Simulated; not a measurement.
# Single-point calculation of ZrSi2

- system: ZrSi2 (Cmcm, 6 atoms in the cell)
- method: DFT, PBE, plane waves, PAW, no spin polarisation

The structure derives from an entry of the Crystallography Open Database. Figures and captions count atoms from 1; the log counts them from 0 in places.

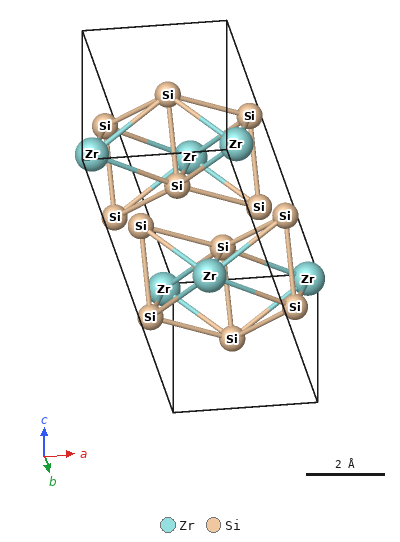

**Figure 1.** The input geometry (ball-and-stick view of the cell 2 times as large as that of the calculation, set on its symmetry axes, seen at an oblique angle).

### Input file
```yaml
crystal:
  lattice:
    - [3.760873, 0.0, 0.0]
    - [1.880436, -7.385262, 0.0]
    - [0.0, 0.0, -3.710323]
  atoms:
    - { symbol: Zr, position: [0.106, 0.788, 0.75] }
    - { symbol: Zr, position: [0.894, 0.212, 0.25] }
    - { symbol: Si, position: [0.75, 0.5, 0.75] }
    - { symbol: Si, position: [0.25, 0.5, 0.25] }
    - { symbol: Si, position: [0.355, 0.29, 0.75] }
    - { symbol: Si, position: [0.645, 0.71, 0.25] }
  symmetry: { tolerance: 0.0003 }
kpoints:
  mp_grid: { grid: [5, 5, 5], shift: [0, 0, 0] }
magnetization:
  spin_polarized: false
scf:
  occupations: { method: cold, width: 0.1483 }
hamiltonian:
  pseudopotentials: { kind: paw }
  xc: pbe
basis:
  ecutwfc: 420
output:
  forces: true
  stress: true
  eigenvalues: true
```

Run on 1 thread of Intel Xeon (Granite Rapids), 128 GiB of memory available, shared host.

Command:
```bash
dft run input.yaml --threads 1 --pin off --max-ram 2560MiB --backend cpu --events-out ev --progress --plain --runs-dir out
```

### The program's output
```
Engine: dft, x86_64-unknown-linux-gnu
Pseudopotentials: kind: paw
Pseudopotential: Zr, paw, valence charge 12, recommended cutoff 420 eV (normal), Zr.paw
Pseudopotential: Si, paw, valence charge 4, recommended cutoff 420 eV (normal), Si.paw
Functional definition: PBE
  parameter kappa = 0.804
  parameter beta = 0.06672455060314922
  exchange = pbe_x(kappa = kappa, mu = beta*pi^2/3)
  correlation = pbe_c(beta = beta)
Crystal: 6 atoms, lattice volume = 103.054 Å³
Basis set: ecut = 420 eV, 2015 PW (Γ), exchange–correlation on 54×108×50 points (8 copies of the dense FFT grid, shifted against one another)
Bands: 26, of which v1, the nominal top of the filled ones, is band 20 counted from 1 (19 counted from 0)
Symmetry: 8 space group operations
Space group: Cmcm (ITA 63), of the structure as read, at distance tolerance 1.4e-3 Å
k-points: 27 of 125
Non-local potential: Zr, projectors of the file, l = 0: 3, l = 1: 2, l = 2: 2, l = 3: 2
Non-local potential: Si, projectors of the file, l = 0: 2, l = 1: 2, l = 2: 2
PAW form: soft (Blöchl's): semilocal exchange-correlation on the pseudo side does not see the compensation charge
PAW one-centre angular grid: Zr, 590 points (default); XC on 64 Gauss nodes
PAW one-centre angular grid: Si, 110 points (default); XC on 64 Gauss nodes
Initial density: superposition of atomic densities (neutral atoms: chi_scale 0, normalization atom), corrected by the library's trained network
Initial wavefunctions: pseudopotential atomic-orbital guess
Functional: x = pbe(κ = 0.804, μ = 0.2195149727645171), c = pbe(β = 0.06672455060314922)
SCF iter   1: F=—  HF=-10910.245052 eV  |F-HF|=—  |Δ(HF+E_count)|=         —  Δρ=5.28e-3  dr2=4.02e-2  ethr=1.77e-3  ⟨swp⟩=5.7  Hψ=3411  notcnv=0
preconditioner: auto → Kerker (q_TF=auto, 2.330 Å⁻¹)  [metal: Δε(μ)=0.022 eV  Ē_g=6.476 eV  σ=0.148 eV  W_gap=0.10  n_scr=18 (ndim 8)  ℏωp=17.9 eV  f_vac=0.000  D(μ)=4.88/eV (n_scr^D=44)]
SCF iter   2: F=—  HF=-10910.239912 eV  |F-HF|=—  |Δ(HF+E_count)|=   5.14e-3  S|Δr|=    0.00e0  Δρ=3.02e-3  dr2=1.08e-2  ethr=1.00e-4  ⟨swp⟩=1.2  Hψ=923  notcnv=0
SCF iter   3: F=—  HF=-10910.238308 eV  |F-HF|=—  |Δ(HF+E_count)|=   1.60e-3  S|Δr|=    0.00e0  Δρ=6.15e-4  dr2=5.08e-4  ethr=2.69e-5  ⟨swp⟩=2.2  Hψ=969  notcnv=0
SCF iter   4: F=—  HF=-10910.238291 eV  |F-HF|=—  |Δ(HF+E_count)|=   1.74e-5  S|Δr|=    0.00e0  Δρ=1.55e-4  dr2=3.85e-5  ethr=1.27e-6  ⟨swp⟩=2.3  Hψ=1002  notcnv=0
SCF iter   5: F=—  HF=-10910.238296 eV  |F-HF|=—  |Δ(HF+E_count)|=   4.76e-6  S|Δr|=    0.00e0  Δρ=3.76e-5  dr2=4.11e-6  ethr=9.62e-8  ⟨swp⟩=2.6  Hψ=1024  notcnv=0
SCF iter   6: F=—  HF=-10910.238296 eV  |F-HF|=—  |Δ(HF+E_count)|=   3.10e-8  S|Δr|=    0.00e0  Δρ=9.82e-6  dr2=4.95e-7  ethr=1.03e-8  ⟨swp⟩=2.1  Hψ=859  notcnv=0
SCF iter   7: F=-10910.238296 eV  HF=-10910.238296 eV  |F-HF|=9.32e-9  |Δ(HF+E_count)|=   3.39e-8  S|Δr|=    0.00e0  Δρ=2.21e-6  dr2=1.60e-8  ethr=2.50e-10  ⟨swp⟩=9.1  Hψ=3199  notcnv=0
SCF 1 converged in 7 iterations: F = -10910.238296 eV  dr2 = 1.60e-8
  greatest PAW one-centre occupation: 0.996 electrons in one spin orbital (limit 2), on the Zr atom at site 1 (counted from 0), in its partial waves of l = 0
SCF converged after 7 iterations
Stability not checked: this state was not tested for a lower state beside it, because cold or Methfessel-Paxton smearing, or corrected tetrahedra, fill the levels in a way that the test cannot read (fill_not_monotonic; see scf.lower_state_search)
Free energy (F): -10910.238296 eV
Harris-Foulkes:  -10910.238296 eV  (|F-HF|=9.32e-9)
Internal energy: -10910.229438 eV  (E = F + TS)
E sigma→0 (E₀):  -10910.235343 eV
Entropy (-TS):   -0.008858 eV (-1.476 meV/atom)
Fermi energy:    12.292522 eV
Step filling:    the computed levels leave a gap of 0.0156 eV = 0.1 smearing widths at the electron count; against every level under it full and every level over it empty, smearing changes F+E_penalty+E_count by +0.574 meV and its σ→0 estimate by +3.526 meV
--- Per-component energies (eV) ---
  E_band       = -146.331057
  E_kinetic    = 847.339519
  E_local      = -1626.547258  (includes V_loc(G=0)·N_el)
  E_nonlocal   = 262.717529
  E_hartree    = 560.622377
  E_xc         = -552.679070
  E_vxc        = -580.509225  (∫ρ·V_xc dr)
  E_paw        = -7959.088869  (= ΣΔE_a)
  E_vpaw       = -170.574955  (= ΣTr[D̂ρ^β])
  E_aug_tail   = 0.000071  (compensation charges beyond the density's cutoff)
  E_ewald      = -2442.593736
  E_smearing   = -0.008858  (= −TS)
  E_closure    = 0.000000  (closes the sum)
  Σ components = -10910.238296   (vs F -10910.238296, Δ=0.00e0)
--- Forces (eV/Å), atoms counted from 1 ---
  atom   1  Zr    -0.00000001    -0.21192281     0.00000000
  atom   2  Zr     0.00000001     0.21192281     0.00000000
  atom   3  Si     0.00000000     0.05938511     0.00000000
  atom   4  Si    -0.00000000    -0.05938511     0.00000000
  atom   5  Si     0.00000008     2.44441224     0.00000000
  atom   6  Si    -0.00000008    -2.44441224     0.00000000
  max |Σ_I F_I| component: 4.44e-16 eV/Å
--- Stress (GPa, compression-positive) ---
        9.965477      -0.000000       0.000000
       -0.000000       2.092440       0.000000
        0.000000       0.000000       9.903619
  P = ⅓ Tr σ = 7.3205 GPa (73.205 kbar)
--- Band table (eV; the first three rows and the last of 27) ---
  k-point 0: bands = ["-36.5353", "-36.5260", "-14.7489", "-14.6253", "-14.6058", "-14.5955", "-14.5872", "-14.5588", "-1.9941", "1.9955", "5.6003", "6.8287", "7.0015", "7.3409", "9.2866", "9.7341", "10.5701", "10.8350", "10.9877", "11.2726", "13.1126", "13.2938", "13.3453", "13.6072", "13.9740", "14.5112"]
  k-point 1: bands = ["-36.5314", "-36.5238", "-14.7300", "-14.6636", "-14.6211", "-14.6097", "-14.5989", "-14.5905", "-1.5890", "2.2298", "4.6512", "6.0593", "7.0981", "8.1264", "8.9011", "9.8903", "10.1582", "10.7636", "11.7045", "11.9751", "12.2101", "12.2412", "12.5839", "13.8460", "14.4629", "15.1854"]
  k-point 2: bands = ["-36.5242", "-36.5213", "-14.7433", "-14.7337", "-14.6761", "-14.6364", "-14.5867", "-14.5835", "-0.4233", "1.3188", "4.2896", "5.9368", "7.4436", "7.8353", "8.8881", "9.0873", "9.9143", "10.5052", "11.5256", "11.6996", "11.8265", "12.3883", "13.7893", "14.3085", "14.4881", "14.8660"]
  k-point 26: bands = ["-36.5178", "-36.5151", "-14.7261", "-14.7178", "-14.7140", "-14.7088", "-14.6488", "-14.6200", "0.9737", "2.3500", "2.8907", "4.1520", "6.3721", "7.1636", "7.4672", "7.7059", "11.5120", "11.8179", "11.8459", "12.4334", "12.8678", "13.2152", "14.2983", "14.3033", "14.9600", "15.4849"]
```

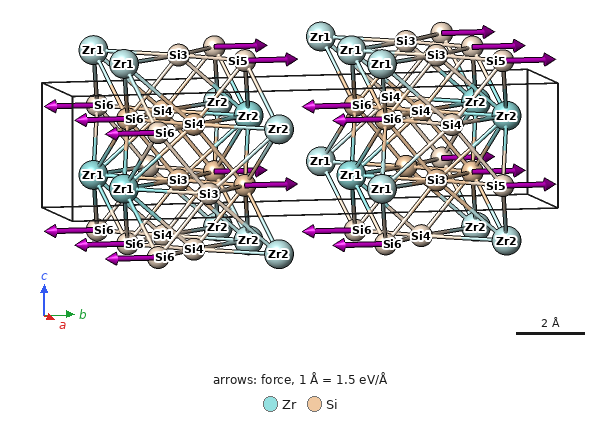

**Figure 2.** Forces on the atoms as pink arrows (ball-and-stick view of the cell 2 times as large as that of the calculation, set on its symmetry axes, seen slightly off an axis; neighbours outside the cell are drawn fainter; atoms are numbered from 1 in the order of the input); the smallest are left out. The largest act on Si5, Si6 (2.44 eV/Å). The geometry is not a stationary point of this energy.

### Results in brief

```json
{"quantity": "outcome", "value": "converged"}
{"quantity": "space group (tolerance 0.01 Å)", "value": "Cmcm (63)"}
{"quantity": "electrons treated", "value": "40"}
{"quantity": "free energy", "value": "−10910.2383 eV"}
{"quantity": "Fermi energy", "value": "12.293 eV"}
{"quantity": "pressure", "value": "7.32 GPa"}
{"quantity": "largest force (length of the vector)", "value": "2.444 eV/Å"}
{"quantity": "wall time", "value": "2.5 s"}
{"quantity": "peak memory", "value": "0.4 GiB"}
```
